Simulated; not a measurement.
# Charge states of H_P in GaP

H on a P site (H_P) in GaP (F4̄3m), in a supercell of 54 atoms. The energies are HSE06 results of an electronic-structure code, at geometries from r²SCAN. Formation energies are given with chemical potentials of the pure elements. For P that is the P-rich limit. Other conditions shift all charge states alike, by an amount that depends on the compounds of H too. The solid line is the lowest formation energy, dotted lines continue each charge state, and the slope is the charge.

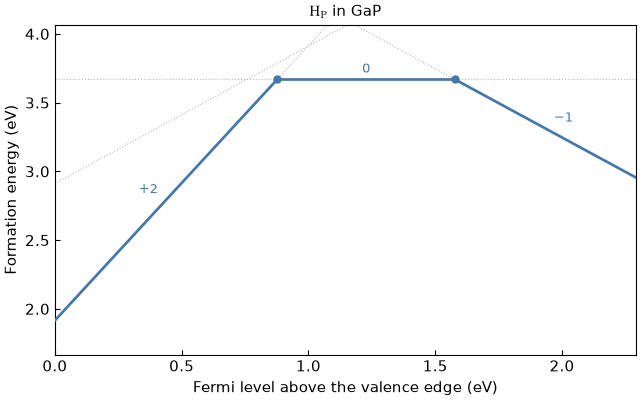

**Which charge state is the lowest with the Fermi level 1.8 eV above the valence edge, and what does the defect cost there?** −1, at 3.45 eV.

**Where is the level ε(+2/0)?** 0.88 eV above the valence edge, which is 1.41 eV below the conduction edge.

**Does it act as a donor or an acceptor when the Fermi level is in the middle of the gap?** Neither: it is neutral there.

Charge states from +3 to −1 were run. In charge state +3 carriers would sit in a band of the host, so it is left out. The corrections for finite cell size reach 0.33 eV. The gap is 2.29 eV in HSE06. The chemical potential of H is that of the pure element; where a compound with the host's elements holds it more firmly, the true limit is lower, which raises all these energies alike and leaves the levels alone.

Values given without a source come from calculations.

Wall times in the study that this comes from, which may hold more runs than are used here, on shared hosts:

| run | level | formula | atoms | charge | k-mesh | cutoff | hardware | wall time |
| --- | --- | --- | --- | --- | --- | --- | --- | --- |
| SCF and fields at the nuclei | HSE06, spin-polarised | Ga27P26H | 54 | -1 | 2×2×2 | 420 eV | 1 × NVIDIA GB200 (shared by up to 2 runs) with 32 threads of Arm Neoverse V2 | 54 s |
| SCF | HSE06 | Ga27P26H | 54 | 0 | 2×2×2 | 420 eV | 1 × NVIDIA GB200 (shared by up to 2 runs) with 32 threads of Arm Neoverse V2 | 20 s |
| SCF and fields at the nuclei | HSE06, spin-polarised | Ga27P26H | 54 | +1 | 2×2×2 | 420 eV | 1 × NVIDIA GB200 (shared by up to 2 runs) with 32 threads of Arm Neoverse V2 | 54 s |
| SCF | HSE06 | Ga27P26H | 54 | +2 | 2×2×2 | 420 eV | 1 × NVIDIA GB200 (shared by up to 2 runs) with 32 threads of Arm Neoverse V2 | 24 s |
| SCF and fields at the nuclei | HSE06, spin-polarised | Ga27P26H | 54 | +3 | 2×2×2 | 420 eV | 1 × NVIDIA GB200 (shared by up to 2 runs) with 32 threads of Arm Neoverse V2 | 44 s |
| SCF | HSE06 | GaP | 54 | 0 | 2×2×2 | 420 eV | 1 × NVIDIA GB200 (shared by up to 2 runs) with 32 threads of Arm Neoverse V2 | 11 s |
| SCF | HSE06 | GaP | 2 | 0 | 6×6×6 | 420 eV | 1 × NVIDIA GB200 (shared by up to 2 runs) with 32 threads of Arm Neoverse V2 | 3.7 s |
| place-levels (post-processing) | HSE06 | Ga27P26H | 54 | 0 | – | – | 32 threads of Arm Neoverse V2 | 0.33 s |

Each time is that of one step. Some steps read the files of earlier runs, which need not all be listed here.
